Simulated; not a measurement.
# Counting the atoms in a cell of SrHfO₃

SrHfO₃ (space group P4/mbm, No. 127), with a = 5.720 Å and c = 4.142 Å. Cell and atoms were relaxed with PBEsol.

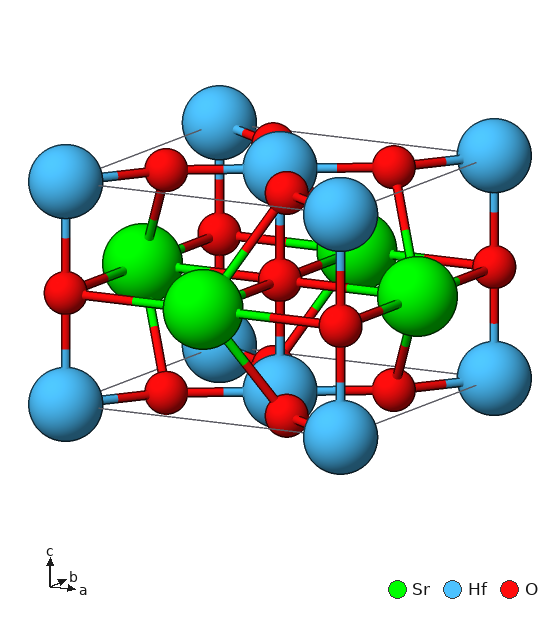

An atom on a face belongs half to this cell, one on an edge a quarter and one at a corner an eighth, since the neighbouring cells share it. That gives:

| element | place | drawn | share of each | atoms |
| --- | --- | --- | --- | --- |
| Sr | on a face | 4 | 1/2 | 2 |
| Hf | at a corner | 8 | 1/8 | 1 |
| Hf | on a face | 2 | 1/2 | 1 |
| O | on an edge | 4 | 1/4 | 1 |
| O | on a face | 8 | 1/2 | 4 |
| O | inside | 1 | 1 | 1 |

So the cell holds 2 Sr, 2 Hf and 6 O, which is two formula units of SrHfO₃.

Its volume is 135.50 Å³ and the atoms in it weigh 628.21 u, so the density is 628.21 × 1.6605 / 135.50 = 7.70 g/cm³.

Measured cost: 10 s on 4 threads of Arm Neoverse V1, shared host (cell relaxation, PBEsol, SrHfO3, 10 atoms, k-mesh 4×4×6, cutoff 420 eV).
